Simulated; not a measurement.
# Reflectivity of CdS

Greenockite (CdS) in the hexagonal space group P6₃mc; a = 4.123 Å and c = 6.711 Å. The response was computed with PBEsol, from independent transitions between the bands, on a mesh of 9 × 9 × 5 k-points with the bands interpolated in between, with Gaussian lines of 0.17 eV full width. The curve follows from the dielectric function for the field along the optic axis.

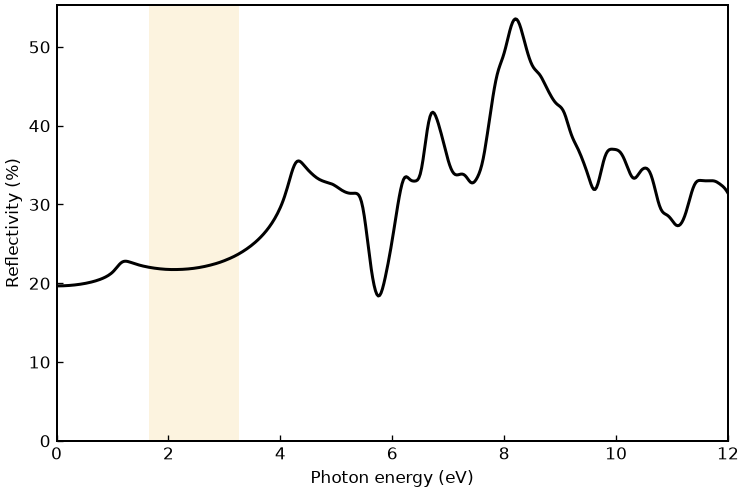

At normal incidence a surface in air reflects 19.7 % of light far below the gap, as long as the ions hold still. In the range shown reflectivity peaks at 8.2 eV with 54 %. Visible light is shaded.

Excitons are missing, so measured absorption is stronger near its onset. Local fields are left out too. Since PBEsol tends to underestimate gaps, a measured spectrum probably starts at higher energy, and what the run absorbs below the true gap is an error of the functional.

The run (SCF, optical response and bands, PBEsol, CdS, 4 atoms, k-mesh 6×6×4, cutoff 420 eV, dense mesh 9×9×5) took 42 s on 4 threads of Arm Neoverse V2, shared host.
